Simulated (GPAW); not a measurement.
# Si: electron bands

Si in the hexagonal space group P6₃/mmc, with a = 3.831 Å and c = 6.333 Å. These bands were taken from an LDA calculation by GPAW (a plane-wave cutoff of 450 eV). Dots are the computed points. Zero is the top of the valence band.

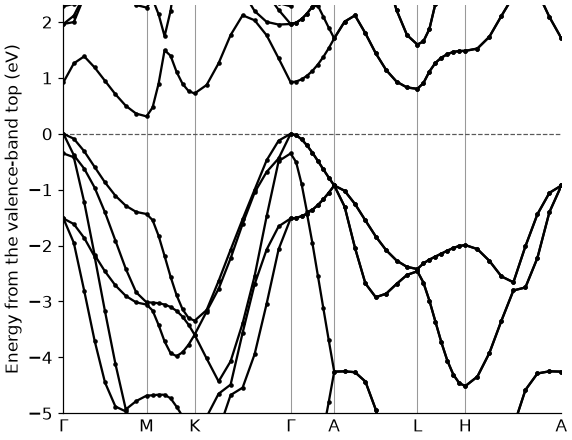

On the lines shown, the highest filled state is at Γ, the lowest empty one at M. That makes an indirect gap of 0.31 eV. Vertical transitions start at 0.92 eV, at Γ. LDA as a rule gives too small a gap, so the measured one is probably larger. This is not the usual form of Si, which has the space group Fd3̄m.

```
point  highest filled (eV)  lowest empty (eV)  difference (eV)
    Γ                 0.00               0.92             0.92
    M                −1.44               0.31             1.75
    K                −3.34               0.72             4.07
    A                −0.93               1.71             2.63
    L                −2.42               0.80             3.22
    H                −1.99               1.48             3.48
```

Wall times in the study that this comes from, which may hold more runs than are used here (GPAW, LDA, Si, 4 atoms, cutoff 450 eV), all on 4 MPI ranks of Arm Neoverse V2, shared host:

| run | k-mesh | wall time |
| --- | --- | --- |
| SCF | 6×6×4 | 4.2 s |
| bands | – | 6.8 s |

Each time is that of one step. Some steps read the files of earlier runs, which need not all be listed here.
